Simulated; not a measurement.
# The substitutional impurity Bi_Zn in ZnO (P6_3mc) at charge −1, part 2 of 2

One charge state (−1) of a substitutional impurity in ZnO (P6_3mc), run in a cell of 72 host atoms with 1 Zn taken out and 1 Bi put in.

Plane-wave PAW DFT, r2SCAN; relaxation and single points of a defect supercell at fixed charge in a uniform background.

So far: Starting point; Relaxation, r2SCAN.

## Step 3: Levels and charges at this geometry

Level of this step: plane-wave PAW DFT, r2SCAN; single point of a charged defect supercell on the structure relaxed with r2SCAN; PAW set soft_1.

The relaxed structure is kept and the sampling changed to a 2×2×2 shifted mesh. This run also reports how far each state near the gap is spread.

The sampling is now a 2×2×2 shifted mesh.

qm1.point/input.yaml

```yaml
crystal:
  checkpoint: "../qm1.relax.run"
  host: checkpoint
total_charge: -1
basis:
  ecutwfc: 500
  xc_grid: 2
hamiltonian:
  xc: r2scan
  pseudopotentials: { kind: paw, paw: { folder: soft_1 } }
kpoints:
  mp_grid: { grid: [2, 2, 2], shift: [0.5, 0.5, 0.5] }
scf:
  occupations: { method: fermi_dirac, width: 0.01 }
  max_iter: 60
output:
  forces: true
  eigenvalues: true
  charged_corrections:
    epsilon: [5.3, 5.3, 5.34]
    static_epsilon: [10.07, 10.07, 10.93]
    defect_position: [0.444444, 0.555556, 0.500209]
  eigenstates: { localisation: true }
  populations: true
  band_densities: [{ bands: [v1, v1] }, { bands: [c1, c1] }]
  write_density: true
  write_potential: true
  volumetric_format: npy
checkpoint:
  read: "../qm1.relax.run"
  write: "../qm1.point.run"
  compress: false
  write_wavefunctions: false
  write_every: 100000
```

The run is started by

```console
$ dft run input.yaml --threads 4 --pin off --max-ram 15073MiB --backend cpu --events-out ev --progress --plain --runs-dir out
```

Numbers of over 12 decimals in the logs are rounded to 6 here.

Output:

```text
[...]
crystal.checkpoint: the structure is that of <dir>, a `relax` run, at its step 7: its result, under r2scan at a charge of -1 e; 72 atoms read, 0 with a starting moment; crystal.structure_sha256 for this input is
[...]
Crystal: 72 atoms, lattice volume = 850.248 Å³
Basis set: ecut = 500 eV, 21561 PW (Γ), exchange–correlation on 144×144×160 points (8 copies of the dense FFT grid, shifted against one another)
Bands: 398, of which v1, the nominal top of the filled ones, is band 326 counted from 1 (325 counted from 0)
Symmetry: 1 space group operations
[...]
k-points: 4 of 8 (time reversal used)
[...]
Stability of the state it starts from, as read at its close in the unpolarized treatment: not read negative (Ritz values of 1 − χ₀K, real part plus size of imaginary part, from 1.0 to 1.3, by its mixing steps under no symmetry)
[...]
SCF iter   8: F=-149292.183702 eV  HF=-149292.183702 eV  |F-HF|=1.23e-8  |Δ(HF+E_count)|=   3.02e-7  Δρ=3.31e-6  dr2=9.01e-8  dr2_τ=4.91e-9  ethr=1.53e-11  ⟨swp⟩=9.0  Hψ=11591  notcnv=0
SCF 1 converged in 8 iterations: F = -149292.183702 eV  dr2 = 9.01e-8
[...]
SCF converged after 8 iterations
Free energy (F): -149292.183702 eV
[...]
Internal energy: -149292.183702 eV  (E = F + TS)
E sigma→0 (E₀):  -149292.183702 eV
Fermi energy:    10.139628 eV
[...]
--- Forces (eV/Å), atoms counted from 1 ---
  atom   1  Zn     0.03176372    -0.00346317    -0.04929553
  atom   2  Zn     0.03364572     0.01864725    -0.01677257
  [... 3 atoms left out ...]
  atom   6  Zn    -0.02063230    -0.06922511     0.03096107
  [... 4 atoms left out ...]
  atom  11  O      0.20595983    -0.05366833     0.09381546
  [... 2 atoms left out ...]
  atom  14  Zn    -0.01913058     0.05334529     0.04697760
  [... 20 atoms left out ...]
  atom  35  O     -0.09426918     0.01243392     0.05312897
  atom  36  O      0.00403765    -0.01291550     0.06462924
  [... 1 atom left out ...]
  atom  38  Bi    -0.23701143     0.04679742    -0.14511537
  [... 1 atom left out ...]
  atom  40  O      0.07591101     0.03550281    -0.12652546
  [... 2 atoms left out ...]
  atom  43  O      0.09159529    -0.07595837     0.17039211
  [... 2 atoms left out ...]
  atom  46  Zn    -0.04190603     0.01091750     0.01107492
  [... 23 atoms left out ...]
  atom  70  Zn     0.03595838     0.04720674    -0.03402578
  [... 2 atoms left out ...]
  max |Σ_I F_I| component: 1.60e-2 eV/Å
[...]
F Makov-Payne    = n/a  (the rows are of the electrons' constant alone; dft place-levels tells what screens the charge)
[...]
--- Band table (eV) ---
[...]
[... further k-points left out ...]
--- Löwdin populations: 72 sites ---
  site symbol       q [e]
     0     Zn     10.5473
     1     Zn     10.5471
  [... 3 atoms left out ...]
     5     Zn     10.5567
  [... 4 atoms left out ...]
    10      O      7.1595
  [... 2 atoms left out ...]
    13     Zn     10.5410
  [... 20 atoms left out ...]
    34      O      7.1682
    35      O      7.3212
  [... 1 atom left out ...]
    37     Bi     13.7707
  [... 1 atom left out ...]
    39      O      7.1954
  [... 2 atoms left out ...]
    42      O      7.1595
  [... 2 atoms left out ...]
    45     Zn     10.5409
  [... 23 atoms left out ...]
    69     Zn     10.5567
  [... 2 atoms left out ...]
  spilling = 0.009184 (of n_electrons = 652.000000)
--- Band densities, each state counted as filled ---
  window                                       electrons  max residual (eV)  cut levels
  bands: [v1, v1]                               2.000000             1.1e-9           0
  bands: [c1, c1]                               2.000000             7.3e-5           0
```

Run time: 3.9 min. Hardware: 4 threads of Arm Neoverse V1, shared host; peak memory 7.5 GiB; 15 min of CPU time.

The column dr2 measures how far the density is from self-consistency, as an energy; F and HF (Harris–Foulkes) agree once it is small.

Under r2SCAN at a 2×2×2 shifted mesh the largest force component on this structure is 0.24 eV/Å, so it isn't at rest in these settings.

From eigenstates.tsv, first k-point; energies on the run's zero. The participation number counts the atoms that a state is spread over, of 72; bands count from 0.

```
spin  band  energy (eV)  occupation  participation  largest share on  share
both   320        6.848        2.00           55.3               O39   0.03
both   321        6.852        2.00           53.5               O28   0.03
both   322        6.977        2.00           57.5                O4   0.03
both   323        7.067        2.00           52.0               O55   0.03
both   324        7.207        2.00            9.7               O40   0.19
both   325        9.814        2.00           56.4              Bi38   0.06
both   326       10.511        0.00           36.9              Bi38   0.10
both   327       10.541        0.00           30.0              Bi38   0.13
both   328       11.046        0.00           20.7              Bi38   0.18
both   329       11.147        0.00           57.9              Bi38   0.05
both   330       11.296        0.00           24.8              Bi38   0.16
```

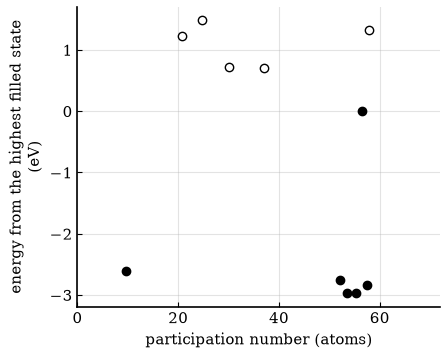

States next to the filling edge at the first k-point: energy against spread. Filled marks are occupied, open marks empty.

Under r2SCAN at the first k-point of a 2×2×2 shifted mesh, the highest filled state is spread over 56 of 72 atoms, and the lowest empty one, 0.70 eV above it, is spread over 37 of 72 atoms.

Löwdin populations of the atoms near the centre, and their excess over far atoms of the same element, which can also hold differences between inequivalent host sites (the log counts sites from 0):

```
atom  distance from the centre (Å)  electrons  excess
Bi38                          0.16     13.771       -
 O11                          2.11      7.159  -0.168
 O43                          2.14      7.160  -0.168
 O35                          2.27      7.168  -0.160
 O40                          2.41      7.195  -0.132
 O36                          3.20      7.321  -0.006
 Zn6                          3.26     10.557   0.008
Zn70                          3.27     10.557   0.008
```

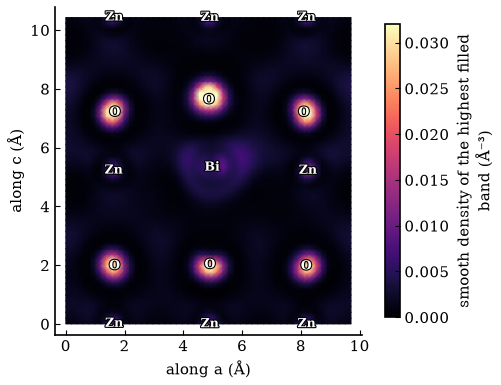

Smooth density of the highest filled band in the ac plane at fractional y = 0.556, through the centre, with atoms of Zn and O and Bi within 0.45 Å of it.

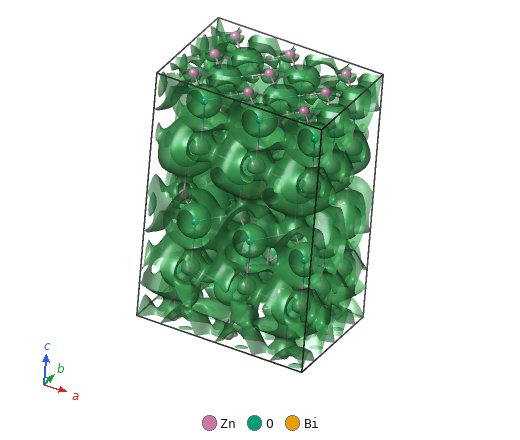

Surface of smooth density of the highest filled band = 0.0019 Å⁻³, which holds about 70 % of the integral of its size.

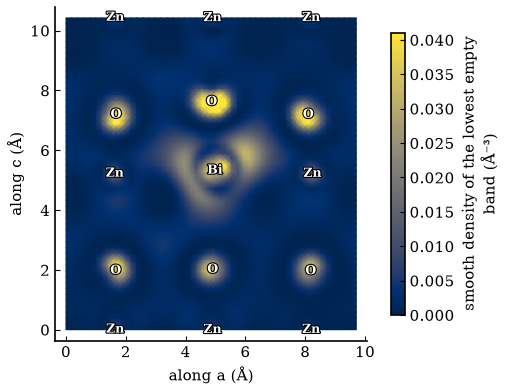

Smooth density of the lowest empty band in the ac plane at fractional y = 0.556, through the centre, with atoms of Zn and O and Bi within 0.45 Å of it.

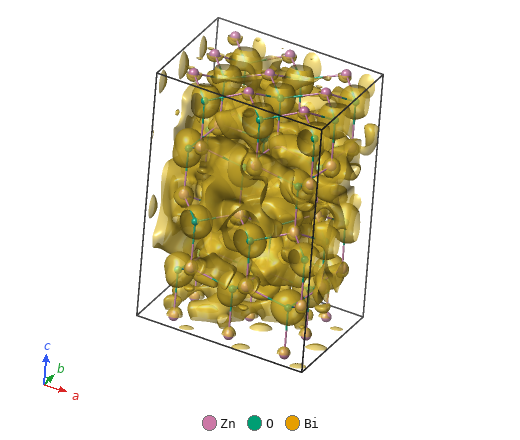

Surface of smooth density of the lowest empty band = 0.0019 Å⁻³, which holds about 70 % of the integral of its size.

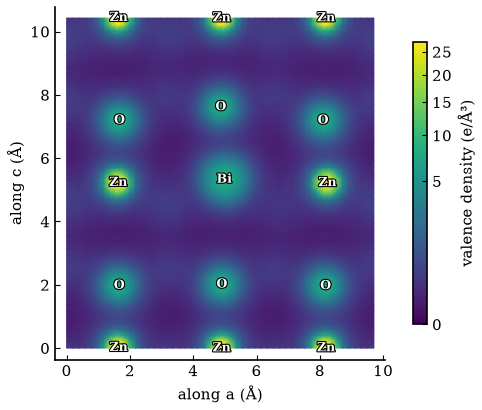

Valence density in the ac plane at fractional y = 0.556, through the centre, with atoms of Zn and O and Bi within 0.45 Å of it. It is the smooth field of the valence electrons, not physical close to the nuclei. The colour scale is stretched toward low values.

## Step 4: Outcome

* charge: −1
* total moment: none, the run has no spin polarisation
* energy gained in the first finished relaxation of this state as set up: 3.43 eV, from the randomly displaced start
* largest displacement from the ideal sites: 0.43 Å
* neighbours of Bi38: O 2.22, O 2.22, O 2.23, O 2.29, Zn 3.21, Zn 3.22, Zn 3.24, Zn 3.25 Å
* move of Bi38 off its site: 0.16 Å
* highest filled state at the first k-point: spread over 56 of 72 atoms
* lowest empty state at the first k-point: 0.70 eV above it, spread over 37 of 72 atoms

What this shows: At charge −1 the cell relaxes by 3.43 eV from its start (a figure that depends in part on that start) in its first finished relaxation; after the last one (r2SCAN) atoms stand up to 0.43 Å from the ideal sites; at the first k-point the highest filled state is spread over 56 of 72 atoms and the lowest empty one lies 0.70 eV above it. The energy fell by 3.433 eV from the randomly displaced start; against the sites as typed, O40 ends farthest off, by 0.43 Å, once the mean shift is taken out. What this leaves open: r2SCAN makes the gap too small and tends to spread out bound carriers; spin–orbit coupling, which can matter with heavy atoms, is left out; force components of up to 0.24 eV/Å remain in a run at the final settings.

[Logs are printed without paths, hosts, clocks, repeated set-up lines and the standing remarks that a program may print on its own settings, such as how far it seeks lower states.]

[Hosts, paths, dates, database ids (printed as entryN), source tags and the programs' standing remarks are cut or masked in the printed files.]

[A defect's name tells the site on which it was built; relaxed atoms can leave that site.]

[For some hosts the program warned that the k-mesh of the response run may be too coarse for force constants and the static dielectric constant; such warnings are not shown here.]
